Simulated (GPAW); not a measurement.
# What local fields do to RbBr

RbBr, cubic, space group Fm3̄m (No. 225), a = 6.854 Å. GPAW computed the response with PBE, with local fields in the random-phase approximation (RPA), on a mesh of 8 × 8 × 8 k-points, with Lorentzian lines of 0.40 eV full width, widened afterwards by a Gaussian of 0.48 eV to dampen the ripples of the k-mesh.

An outer field makes the electrons answer unevenly within the cell, and that unevenness acts back on them. Leaving it out gives the dashed curve.

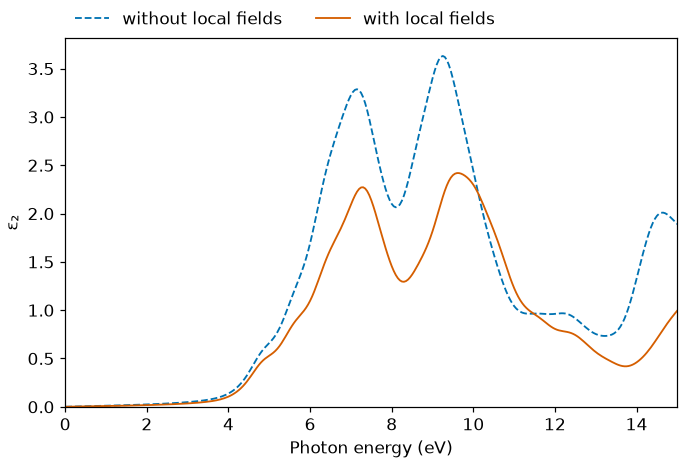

Local fields take the electrons' dielectric constant ε∞ from 2.82 to 2.36, a change of −16.3 %. Over the range shown they shrink the area under ε₂ by 31 %.

Weak waves in the curves can still stem from the k-mesh. The attraction between electron and hole is left out; it would move strength to lower energies. Since PBE tends to underestimate gaps, a measured spectrum probably starts at higher energy, and what the run absorbs below the true gap is an error of the functional.

Run time: 70 s on 4 MPI ranks of Intel Xeon Platinum 8488C (Sapphire Rapids), shared host (GPAW, whole script, PBE, RbBr, 2 atoms, k-mesh 8×8×8, cutoff 450 eV, screening cutoff 50 eV).
